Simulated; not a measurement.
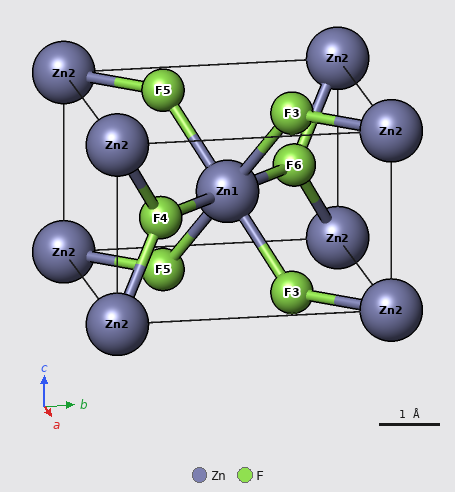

Fig. 1: The input geometry (ball-and-stick view of the cell of the calculation, seen slightly off an axis; atoms are numbered from 1 in the order of the input).

# ZnF₂: single-point calculation

System: ZnF₂ (P4₂/mnm, 6 atoms in the cell).
Method: DFT PBE, scalar-relativistic, plane waves, PAW, no spin polarisation.

The structure derives from a Materials Project entry. Figures and captions count atoms from 1; the log counts them from 0 in places.

The input
```yaml
crystal:
  lattice:
    - [4.70294417, 0.0, 0.0]
    - [0.0, 4.70294417, 0.0]
    - [0.0, 0.0, 3.13289021]
  atoms:
    - { symbol: Zn, position: [0.5, 0.5, 0.5] }
    - { symbol: Zn, position: [0.0, 0.0, 0.0] }
    - { symbol: F, position: [0.69686162, 0.69686162, 0.0] }
    - { symbol: F, position: [0.80313838, 0.19686162, 0.5] }
    - { symbol: F, position: [0.30313838, 0.30313838, 0.0] }
    - { symbol: F, position: [0.19686162, 0.80313838, 0.5] }
basis:
  ecutwfc: 420
kpoints:
  mp_grid: { grid: [4, 4, 6] }
hamiltonian:
  xc: pbe
scf:
  occupations: { method: gaussian, width: 0.1 }
output:
  forces: true
  stress: true
  eigenvalues: true
```

Hardware: 8 threads of Arm Neoverse V2, 24 GiB of memory available, shared host.

Run as:
```bash
dft run input.yaml --threads 8 --pin off --max-ram 14336MiB --backend cpu --events-out ev --progress --plain --runs-dir out
```

Output
```
Engine: dft, aarch64-unknown-linux-gnu
Pseudopotentials: kind: paw
Pseudopotential: Zn, paw, valence charge 12, recommended cutoff 420 eV (normal), Zn.paw
Pseudopotential: F, paw, valence charge 7, recommended cutoff 420 eV (normal), F.paw
Functional definition: PBE
  parameter kappa = 0.804
  parameter beta = 0.06672455060314922
  exchange = pbe_x(kappa = kappa, mu = beta*pi^2/3)
  correlation = pbe_c(beta = beta)
Crystal: 6 atoms, lattice volume = 69.292 Å³
Basis set: ecut = 420 eV, 1379 PW (Γ), exchange–correlation on 64×64×48 points (8 copies of the dense FFT grid, shifted against one another)
Bands: 32, of which v1, the nominal top of the filled ones, is band 26 counted from 1 (25 counted from 0)
Symmetry: 16 space group operations
Space group: P42/mnm (ITA 136), of the structure as read, at distance tolerance 4.1e-5 Å
k-points: 24 of 96
Non-local potential: Zn, projectors of the file, l = 0: 2, l = 1: 2, l = 2: 3, l = 3: 1
Non-local potential: F, projectors of the file, l = 0: 2, l = 1: 2, l = 2: 1
PAW form: soft (Blöchl's): semilocal exchange-correlation on the pseudo side does not see the compensation charge
PAW one-centre angular grid: Zn, 590 points (default); XC on 64 Gauss nodes
PAW one-centre angular grid: F, 110 points (default); XC on 64 Gauss nodes
Initial density: superposition of atomic densities (neutral atoms: chi_scale 0, normalization atom), corrected by the library's trained network
Initial wavefunctions: pseudopotential atomic-orbital guess
Functional: x = pbe(κ = 0.804, μ = 0.2195149727645171), c = pbe(β = 0.06672455060314922)
SCF iter   1: F=—  HF=-9874.125581 eV  |F-HF|=—  |Δ(HF+E_count)|=         —  Δρ=9.01e-4  dr2=1.71e-4  ethr=1.77e-3  ⟨swp⟩=5.8  Hψ=3191  notcnv=0
preconditioner: auto → Resta (q_TF=auto, 2.601 Å⁻¹)  ε∞=4.9  [insulator: Δε(μ)=3.576 eV  Ē_g=16.235 eV  σ=0.100 eV  W_gap=1.00  n_scr=18 (ndim 8)  ℏωp=32.2 eV  f_vac=0.119  D(μ)=0.00/eV (n_scr^D=0)  ε∞_Penn≈4.9]
SCF iter   2: F=—  HF=-9874.126484 eV  |F-HF|=—  |Δ(HF+E_count)|=   9.03e-4  Δρ=4.63e-4  dr2=5.62e-5  ethr=3.29e-7  ⟨swp⟩=2.7  Hψ=1723  notcnv=0
SCF iter   3: F=—  HF=-9874.126522 eV  |F-HF|=—  |Δ(HF+E_count)|=   3.74e-5  Δρ=2.47e-4  dr2=1.43e-5  ethr=1.08e-7  ⟨swp⟩=2.2  Hψ=1213  notcnv=0
automatic band count: iteration 3 solves 31 bands in place of 32: the levels show a gap, and the empty bands left out lie too high to hold charge; the band table lists the bands solved (type scf.n_extra_bands for more)
SCF iter   4: F=—  HF=-9874.126597 eV  |F-HF|=—  |Δ(HF+E_count)|=   7.57e-5  Δρ=6.60e-5  dr2=2.16e-6  ethr=2.74e-8  ⟨swp⟩=2.0  Hψ=1326  notcnv=0
SCF iter   5: F=—  HF=-9874.126598 eV  |F-HF|=—  |Δ(HF+E_count)|=   6.22e-7  Δρ=3.69e-5  dr2=5.41e-7  ethr=4.16e-9  ⟨swp⟩=2.0  Hψ=1292  notcnv=0
SCF iter   6: F=-9874.126598 eV  HF=-9874.126598 eV  |F-HF|=7.12e-8  |Δ(HF+E_count)|=   1.27e-7  Δρ=1.03e-5  dr2=4.98e-8  ethr=1.92e-10  ⟨swp⟩=5.2  Hψ=3252  notcnv=0
SCF 1 converged in 6 iterations: F = -9874.126598 eV  dr2 = 4.98e-8
  greatest PAW one-centre occupation: 0.995 electrons in one spin orbital (limit 2), on the Zn atom at site 1 (counted from 0), in its partial waves of l = 2
SCF converged after 6 iterations
Free energy (F): -9874.126598 eV
Harris-Foulkes:  -9874.126598 eV  (|F-HF|=7.12e-8)
Internal energy: -9874.126598 eV  (E = F + TS)
E sigma→0 (E₀):  -9874.126598 eV
Fermi energy:    5.552555 eV
--- Per-component energies (eV) ---
  E_band       = -101.416941
  E_kinetic    = 1088.287972
  E_local      = -5764.122943  (includes V_loc(G=0)·N_el)
  E_nonlocal   = 1544.363250
  E_hartree    = 2314.494833
  E_xc         = -588.866114
  E_vxc        = -507.287866  (∫ρ·V_xc dr)
  E_paw        = -4477.884184  (= ΣΔE_a)
  E_vpaw       = -1091.657103  (= ΣTr[D̂ρ^β])
  E_aug_tail   = 0.007493  (compensation charges beyond the density's cutoff)
  E_ewald      = -3990.406903
  E_smearing   = -0.000000  (= −TS)
  E_closure    = 0.000000  (closes the sum)
  Σ components = -9874.126598   (vs F -9874.126598, Δ=0.00e0)
--- Forces (eV/Å), atoms counted from 1 ---
  atom   1  Zn     0.00000000     0.00000000     0.00000000
  atom   2  Zn     0.00000000    -0.00000000     0.00000000
  atom   3  F      0.01689756     0.01689756     0.00000000
  atom   4  F     -0.01689756     0.01689756     0.00000000
  atom   5  F     -0.01689756    -0.01689756     0.00000000
  atom   6  F      0.01689756    -0.01689756     0.00000000
  max |Σ_I F_I| component: 3.47e-18 eV/Å
--- Stress (GPa, compression-positive) ---
        5.887831       0.000000       0.000000
        0.000000       5.887831       0.000000
        0.000000       0.000000       6.538438
  P = ⅓ Tr σ = 6.1047 GPa (61.047 kbar)
--- Band table (eV; the first three rows and the last of 24) ---
  k-point 0: bands = ["-18.0938", "-17.3223", "-17.3223", "-17.2807", "-2.4505", "-1.5918", "-0.8172", "-0.8172", "-0.7570", "0.3974", "0.3974", "0.5364", "0.6584", "0.7322", "0.7741", "0.7741", "0.8261", "1.2380", "1.7262", "2.1280", "2.2410", "2.2410", "2.6000", "3.4161", "3.4161", "3.7649", "7.3402", "13.1905", "13.4873", "13.4873", "17.2987"]
  k-point 1: bands = ["-18.0044", "-17.3101", "-17.3101", "-17.2941", "-2.2330", "-1.5046", "-0.8569", "-0.8569", "-0.5976", "-0.1114", "0.4446", "0.5718", "0.5718", "0.6524", "0.6524", "0.7305", "0.8197", "1.3188", "1.6840", "2.1013", "2.2707", "2.2707", "2.4764", "3.1084", "3.1084", "3.5549", "8.2488", "13.3175", "14.2151", "14.2151", "17.1140"]
  k-point 2: bands = ["-17.7810", "-17.3638", "-17.2856", "-17.2856", "-1.6952", "-1.3360", "-0.8296", "-0.7609", "-0.7609", "-0.3220", "-0.1753", "0.1888", "0.1888", "0.6509", "0.8102", "0.8886", "0.8886", "1.0339", "2.0432", "2.0980", "2.2054", "2.2879", "2.2879", "2.7026", "2.7026", "3.0047", "10.1513", "13.2370", "15.8173", "15.8173", "16.2030"]
  k-point 23: bands = ["-17.4901", "-17.4901", "-17.3097", "-17.3097", "-1.7147", "-1.7147", "-0.9263", "-0.9263", "-0.7000", "-0.7000", "-0.3275", "-0.3275", "0.5278", "0.5278", "0.8806", "0.8806", "1.1988", "1.1988", "2.2795", "2.2795", "2.2876", "2.2876", "2.5172", "2.5172", "2.9676", "2.9676", "11.9381", "11.9381", "15.3306", "15.3306", "16.1299"]
```

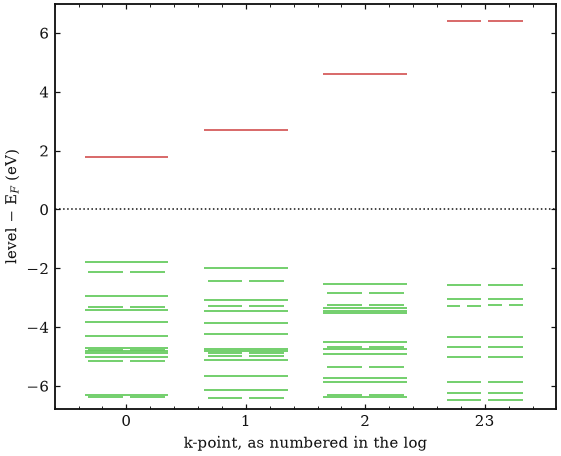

Fig. 2: Kohn–Sham levels near the Fermi level (dotted) at the few k-points that the log prints; levels within 0.02 eV of each other stand side by side. Among these points the highest filled and lowest empty levels are 3.58 eV apart, which is the gap on the mesh.

Key numbers

```csv
quantity,value
outcome,converged
space group (tolerance 0.01 Å),P4₂/mnm (136)
electrons treated,52
free energy,−9874.1266 eV
Fermi energy,5.553 eV
gap on the k-point mesh,3.58 eV
pressure,6.10 GPa
largest force (length of the vector),0.024 eV/Å
peak memory,0.4 GiB
```

Remarks

The cell is under a pressure of 6.1 GPa at this level, so it is not at its equilibrium volume.

Timing: the PBE single point behind this (6 atoms in its input) took 0.5 s of wall time on 8 threads of Arm Neoverse V2. The machine was shared, and the program was a development build.
